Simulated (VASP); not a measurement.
# GdCd₂: electron bands by spin

GdCd₂ in the hexagonal space group P6/mmm, with a = 4.920 Å and c = 3.381 Å. Calculated in VASP with the PBEsol+U functional (5 × 5 × 6 k-points). The cell of 3 atoms carries a moment of 7.56 μB. Zero is the Fermi level, the same for both spins.

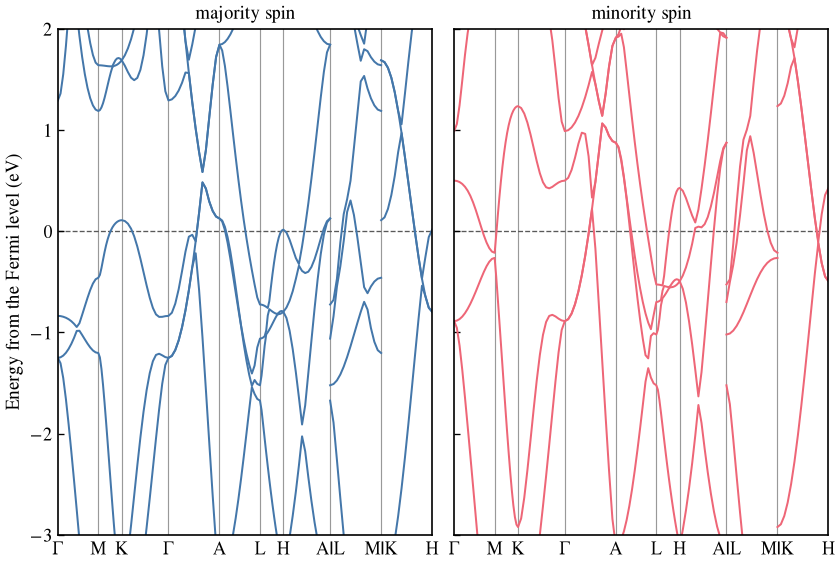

Three majority bands cross the Fermi level. Four minority bands cross the Fermi level. The bands are those of this one magnetic state; whether another order of the moments lies lower isn't tested here. Spin–orbit coupling isn't included. The run says nothing on whether this crystal structure is the stable one.

Measured cost: 87 s on 8 MPI ranks of Intel Xeon Platinum 8259CL at 2.50GHz (Skylake/Cascade Lake), shared host (VASP, SCF and bands, PBEsol+U, spin-polarised, GdCd2, 3 atoms, k-mesh 5×5×6, cutoff 450 eV).
